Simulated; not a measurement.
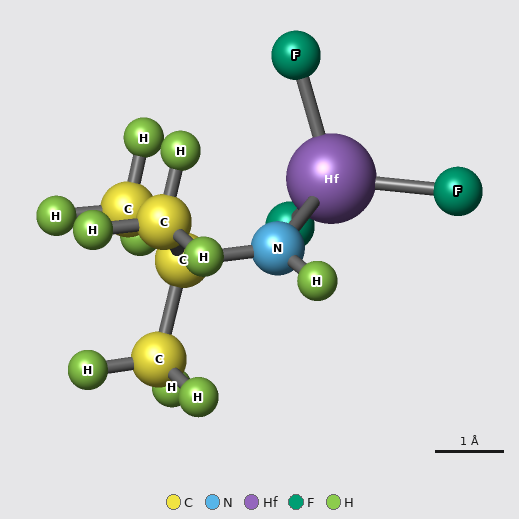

The structure as given in the input (ball-and-stick view, seen at a tilt). Sticks mark near contacts. Bond lengths as drawn: C–C 1.53 Å, C–H 1.09 to 1.10 Å, C–N 1.46 Å, F–Hf 1.91 to 1.92 Å, Hf–N 2.01 Å and H–N 1.01 Å.

**Run report: C$_{4}$H$_{10}$F$_{3}$HfN, molecular dynamics (part 1 of 2)**

The run: molecular dynamics of C$_{4}$H$_{10}$F$_{3}$HfN. Method and program: RKS BLYP/def2-SVP.

The geometry comes from this level: PBE0-D4/def2-TZVP.

### The input
```yaml
crystal:
  periodic: [false, false, false]
  atoms:
    - {symbol: C, position_ang: [0.280958, 0.969647, -0.973458]}
    - {symbol: C, position_ang: [-0.342424, -0.276765, -0.353050]}
    - {symbol: C, position_ang: [0.069986, -1.510380, -1.151283]}
    - {symbol: C, position_ang: [-1.862627, -0.142523, -0.344671]}
    - {symbol: N, position_ang: [0.152658, -0.386643, 1.019941]}
    - {symbol: Hf, position_ang: [1.423321, 0.845728, 1.982457]}
    - {symbol: F, position_ang: [1.631843, 0.112841, 3.729418]}
    - {symbol: F, position_ang: [0.692885, 2.615915, 2.053095]}
    - {symbol: F, position_ang: [3.098038, 0.916920, 1.053860]}
    - {symbol: H, position_ang: [-0.055102, 1.101998, -2.003199]}
    - {symbol: H, position_ang: [-0.008029, 1.872355, -0.423517]}
    - {symbol: H, position_ang: [1.373842, 0.894095, -1.000114]}
    - {symbol: H, position_ang: [-0.286599, -1.448779, -2.182767]}
    - {symbol: H, position_ang: [1.157282, -1.611274, -1.164873]}
    - {symbol: H, position_ang: [-0.350432, -2.415763, -0.704718]}
    - {symbol: H, position_ang: [-2.165438, 0.740985, 0.221275]}
    - {symbol: H, position_ang: [-2.323346, -1.018820, 0.119761]}
    - {symbol: H, position_ang: [-2.255675, -0.056196, -1.361017]}
    - {symbol: H, position_ang: [-0.231152, -1.203349, 1.482870]}
basis:
  gaussian: {orbitals: def2-SVP}
hamiltonian: {xc: {name: BLYP}}
md: {timestep: 0.5 fs, n_steps: 20, ensemble: nve, temperature: 1000, initial_velocities: maxwell_boltzmann, seed: 262}
```

Machine: 4 CPU threads, shared host.

Launched with:
```bash
dft run in.yaml --threads 4 --pin off --events-out ev --progress --plain --max-ram 46080MiB --backend cuda --devices 0, --max-vram 37GiB
```

### Output
```
Functional definition: BLYP
  name "BLYP"
  cite "Becke, Phys. Rev. A 38, 3098 (1988) doi:10.1103/PhysRevA.38.3098"
  cite "Lee, Yang & Parr, Phys. Rev. B 37, 785 (1988) doi:10.1103/PhysRevB.37.785"
  parameter beta = 0.0042
  parameter a = 0.04918
  parameter b = 0.132
  parameter c = 0.2533
  parameter d = 0.349
  exchange = b88_x(beta = beta)
  correlation = lyp_c(a = a, b = b, c = c, d = d)
2142 factors; their error is unknown
mean field evaluation 1: about -15225.3410 eV, gradient 1.1e2 eV
mean field evaluation 2: about -15082.2855 eV, gradient 2.7e2 eV
mean field evaluation 4: about -15251.0987 eV, gradient 2.1e1 eV
mean field evaluation 8: about -15251.9866 eV, gradient 3.2e-1 eV
mean field evaluation 16: about -15251.8513 eV, gradient 9.4e-4 eV
mean field -15251.85127981 eV, -560.4951964568 hartree, gradient 4.0e-5 eV, S^2 0.000000; 0 other end points of the search recorded, 0 dependent functions left out
the calculation of the forces begins
reference -15251.85174980 eV, -560.4952137288 hartree; 40, 40 occupied and 154, 154 virtual orbitals, 2142 factors
md step     0: t =     0.00 fs  T =  1000.0 K  F+E_penalty+E_count = -15251.85127981 eV  E_kin = 2.197420 eV  conserved = -15249.65385983 eV  (34 SCF iters)
these checks for a lower state are left out or cut short: starts, cluster_reference, orbital_swaps, neighbouring_geometries, increment
2142 factors; their error is unknown
mean field -15251.79990974 eV, -560.4933086415 hartree, gradient 1.1e-5 eV, S^2 0.000000; 0 other end points of the search recorded, 0 dependent functions left out
[... from here on the field's lines of each further geometry are left out, up to the last ...]
md step     1: t =     0.50 fs  T =   977.1 K  F+E_penalty+E_count = -15251.79990974 eV  E_kin = 2.147207 eV  conserved = -15249.65270250 eV  (34 SCF iters)
md step     2: t =     1.00 fs  T =   923.6 K  F+E_penalty+E_count = -15251.67990696 eV  E_kin = 2.029601 eV  conserved = -15249.65030634 eV  (33 SCF iters)
md step     3: t =     1.50 fs  T =   855.8 K  F+E_penalty+E_count = -15251.52823002 eV  E_kin = 1.880536 eV  conserved = -15249.64769445 eV  (34 SCF iters)
md step     4: t =     2.00 fs  T =   791.4 K  F+E_penalty+E_count = -15251.38515095 eV  E_kin = 1.739141 eV  conserved = -15249.64600950 eV  (33 SCF iters)
md step     5: t =     2.50 fs  T =   742.3 K  F+E_penalty+E_count = -15251.27701315 eV  E_kin = 1.631182 eV  conserved = -15249.64583156 eV  (33 SCF iters)
md step     6: t =     3.00 fs  T =   710.2 K  F+E_penalty+E_count = -15251.20740554 eV  E_kin = 1.560586 eV  conserved = -15249.64681951 eV  (33 SCF iters)
md step     7: t =     3.50 fs  T =   688.9 K  F+E_penalty+E_count = -15251.16185365 eV  E_kin = 1.513788 eV  conserved = -15249.64806581 eV  (33 SCF iters)
md step     8: t =     4.00 fs  T =   670.0 K  F+E_penalty+E_count = -15251.12104608 eV  E_kin = 1.472236 eV  conserved = -15249.64880972 eV  (33 SCF iters)
md step     9: t =     4.50 fs  T =   647.8 K  F+E_penalty+E_count = -15251.07241226 eV  E_kin = 1.423569 eV  conserved = -15249.64884356 eV  (33 SCF iters)
md step    10: t =     5.00 fs  T =   621.4 K  F+E_penalty+E_count = -15251.01387354 eV  E_kin = 1.365456 eV  conserved = -15249.64841717 eV  (33 SCF iters)
md step    11: t =     5.50 fs  T =   592.9 K  F+E_penalty+E_count = -15250.95070339 eV  E_kin = 1.302784 eV  conserved = -15249.64791927 eV  (33 SCF iters)
md step    12: t =     6.00 fs  T =   565.4 K  F+E_penalty+E_count = -15250.88999547 eV  E_kin = 1.242378 eV  conserved = -15249.64761795 eV  (33 SCF iters)
md step    13: t =     6.50 fs  T =   541.2 K  F+E_penalty+E_count = -15250.83668841 eV  E_kin = 1.189144 eV  conserved = -15249.64754459 eV  (33 SCF iters)
md step    14: t =     7.00 fs  T =   521.3 K  F+E_penalty+E_count = -15250.79301706 eV  E_kin = 1.145512 eV  conserved = -15249.64750509 eV  (33 SCF iters)
md step    15: t =     7.50 fs  T =   507.0 K  F+E_penalty+E_count = -15250.76123111 eV  E_kin = 1.114017 eV  conserved = -15249.64721440 eV  (33 SCF iters)
md step    16: t =     8.00 fs  T =   501.0 K  F+E_penalty+E_count = -15250.74745321 eV  E_kin = 1.100894 eV  conserved = -15249.64655887 eV  (33 SCF iters)
md step    17: t =     8.50 fs  T =   508.3 K  F+E_penalty+E_count = -15250.76278391 eV  E_kin = 1.116929 eV  conserved = -15249.64585451 eV  (33 SCF iters)
md step    18: t =     9.00 fs  T =   533.5 K  F+E_penalty+E_count = -15250.81816703 eV  E_kin = 1.172384 eV  conserved = -15249.64578293 eV  (33 SCF iters)
md step    19: t =     9.50 fs  T =   576.8 K  F+E_penalty+E_count = -15250.91436510 eV  E_kin = 1.267512 eV  conserved = -15249.64685275 eV  (33 SCF iters)
the calculation of the forces begins
reference -15251.03531401 eV, -560.4652102669 hartree; 40, 40 occupied and 154, 154 virtual orbitals, 2142 factors
2142 factors; their error is unknown
mean field evaluation 192: about -15251.0348 eV, gradient 3.9e-5 eV
mean field -15251.03484044 eV, -560.4651928636 hartree, gradient 1.2e-5 eV, S^2 0.000000; 1 other end points of the search recorded, 0 dependent functions left out
the calculation of the forces begins
reference -15251.03531401 eV, -560.4652102669 hartree; 40, 40 occupied and 154, 154 virtual orbitals, 2142 factors
md step    20: t =    10.00 fs  T =   630.7 K  F+E_penalty+E_count = -15251.03484044 eV  E_kin = 1.385987 eV  conserved = -15249.64885314 eV  (56 SCF iters)
```

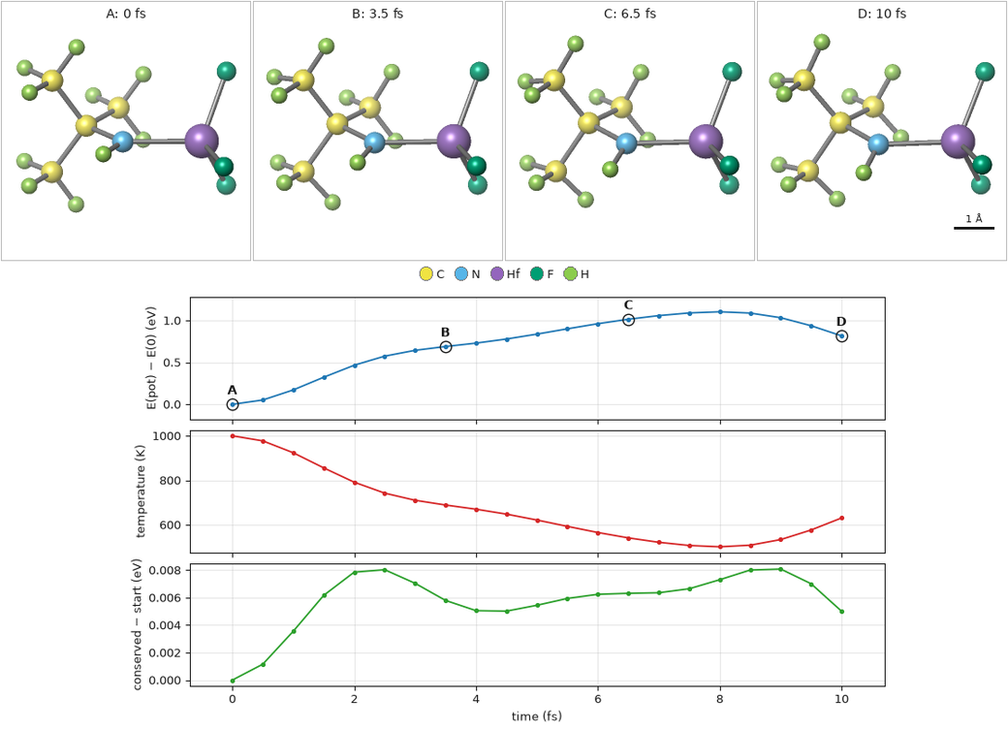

Frames of the molecular dynamics (ball-and-stick, seen at a tilt) above the curves, on which the letters mark them. The trajectory kept here has 21 frames over 10 fs. The temperature starts at 1000 K, ranges from 501 to 1000 K and averages 554 K over the second half. The potential energy ends 0.816 eV above its first value. The conserved quantity stays within 0.0081 eV. After an unweighted best fit of the last frame on the first, the root-mean-square displacement is 0.19 Å, and H19 has moved furthest (0.50 Å).

```
Total energy: -15251.03531401 eV, -560.4652102669 hartree
Atom 0 at     0.253351     0.989998    -1.035632 Å, force    -0.858828    -0.576783    -0.504956 eV/Å
Atom 1 at    -0.430902    -0.250271    -0.371431 Å, force     2.172879    -0.406582    -0.260145 eV/Å
Atom 2 at     0.036434    -1.493471    -1.128204 Å, force    -0.840597    -0.591979    -0.584098 eV/Å
Atom 3 at    -1.923533    -0.172871    -0.448920 Å, force     0.756283     1.622941     0.314499 eV/Å
Atom 4 at     0.196507    -0.435776     1.001115 Å, force    -0.419441     1.656433    -0.329793 eV/Å
Atom 5 at     1.433015     0.841874     1.987931 Å, force     0.557857    -0.179894     1.796668 eV/Å
Atom 6 at     1.584012     0.136734     3.875952 Å, force     0.029896     0.460203    -1.767009 eV/Å
Atom 7 at     0.732977     2.642632     2.100384 Å, force    -0.091497    -0.094409    -0.200463 eV/Å
Atom 8 at     3.098577     0.936087     0.951105 Å, force    -0.343306    -0.086786     0.364905 eV/Å
Atom 9 at     0.022508     1.154595    -2.141957 Å, force    -0.008205    -0.289968     1.033860 eV/Å
Atom 10 at    -0.179001     1.787450    -0.459370 Å, force    -0.014230     1.558339     0.238914 eV/Å
Atom 11 at     1.337268     0.939181    -0.921334 Å, force     0.534070     0.079366    -0.000476 eV/Å
Atom 12 at    -0.238852    -1.522797    -2.234735 Å, force     0.039608    -0.044208     0.961355 eV/Å
Atom 13 at     1.109179    -1.454300    -1.039005 Å, force     1.061699    -0.537480    -0.173664 eV/Å
Atom 14 at    -0.372612    -2.375769    -0.565896 Å, force     0.274637    -0.024864    -0.641264 eV/Å
Atom 15 at    -2.406140     0.704097     0.017368 Å, force     0.043492     0.230124    -0.266460 eV/Å
Atom 16 at    -2.286056    -1.027281     0.004801 Å, force    -1.361242    -2.343053     1.348268 eV/Å
Atom 17 at    -2.059757    -0.304532    -1.498000 Å, force    -1.128170     0.396063    -1.400539 eV/Å
Atom 18 at     0.247539    -1.393464     1.324845 Å, force    -0.404905    -0.827463     0.070398 eV/Å
Dipole moment:    -0.346708    -0.391306    -0.499910 e Å
```

### Trajectory as extended XYZ (Å, eV, eV/Å), 11 of the 21 frames kept, from step=0 to step=20
```
19
Properties=species:S:1:pos:R:3:forces:R:3 step=0 time_fs=0.0 energy=-15251.85128 temperature=1000.0
C     0.2810    0.9696   -0.9735    0.0582   0.1384  -0.0955
C    -0.3424   -0.2768   -0.3530   -0.0431  -0.0103  -0.0852
C     0.0700   -1.5104   -1.1513    0.0186  -0.0850  -0.0772
C    -1.8626   -0.1425   -0.3447   -0.1134   0.0088  -0.0222
N     0.1527   -0.3866    1.0199    0.0791   0.0360   0.1265
Hf    1.4233    0.8457    1.9825    0.1051   0.0405   0.1842
F     1.6318    0.1128    3.7294    0.0679  -0.3185   0.7049
F     0.6929    2.6159    2.0531   -0.3036   0.7129   0.0071
F     3.0980    0.9169    1.0539    0.6656   0.0282  -0.3963
H    -0.0551    1.1020   -2.0032   -0.1475   0.0988  -0.5209
H    -0.0080    1.8724   -0.4235   -0.1020   0.4237   0.2187
H     1.3738    0.8941   -1.0001    0.4869   0.0071  -0.0271
H    -0.2866   -1.4488   -2.1828   -0.1564  -0.0186  -0.5213
H     1.1573   -1.6113   -1.1649    0.5347  -0.0911  -0.0371
H    -0.3504   -2.4158   -0.7047   -0.1869  -0.4729   0.1909
H    -2.1654    0.7410    0.2213   -0.1993   0.4284   0.2690
H    -2.3233   -1.0188    0.1198   -0.2691  -0.4152   0.2250
H    -2.2557   -0.0562   -1.3610   -0.2450   0.0438  -0.4846
H    -0.2312   -1.2033    1.4829   -0.2499  -0.5550   0.3410
19
Properties=species:S:1:pos:R:3:forces:R:3 step=2 time_fs=1.0 energy=-15251.67991 temperature=923.6
C     0.2784    0.9705   -0.9855    0.4375   0.1984   1.9193
C    -0.3581   -0.2720   -0.3539    0.6643  -0.2042  -0.1442
C     0.0629   -1.5104   -1.1516    1.2530   0.6525   0.9471
C    -1.8644   -0.1392   -0.3554   -0.7444  -1.5579   0.2229
N     0.1572   -0.3922    1.0176    0.3180   0.9227  -0.3238
Hf    1.4242    0.8454    1.9828    0.1703  -0.0362   0.4092
F     1.6270    0.1151    3.7449    0.0481  -0.2076   0.3782
F     0.6975    2.6175    2.0580   -0.2947   0.6644  -0.0112
F     3.0974    0.9189    1.0439    0.5796   0.0187  -0.3289
H    -0.0219    1.0984   -1.9843   -0.7230   0.3242  -1.9508
H    -0.0577    1.8531   -0.3937    0.2841   0.1460  -0.2600
H     1.3817    0.8887   -1.0047    0.1276   0.1115   0.1399
H    -0.2623   -1.4478   -2.1579   -0.6161  -0.0241  -1.6824
H     1.1723   -1.5751   -1.1521   -0.1050  -0.1982   0.0047
H    -0.3558   -2.3770   -0.6785   -0.3612  -1.1957   0.3555
H    -2.1803    0.7271    0.2186   -0.3470   0.6305   0.1801
H    -2.3318   -1.0651    0.1348    0.2935   0.8270  -0.4747
H    -2.2020   -0.1043   -1.4058   -0.4080   0.1873  -0.0202
H    -0.1665   -1.2187    1.4710   -0.5767  -1.2593   0.6394
```

Timing: the run behind this (19 atoms in its input) took 26 s on one NVIDIA H100 GPU, with 4 threads of AMD EPYC 7R13. The machine and GPU were shared, and the program was a development build.
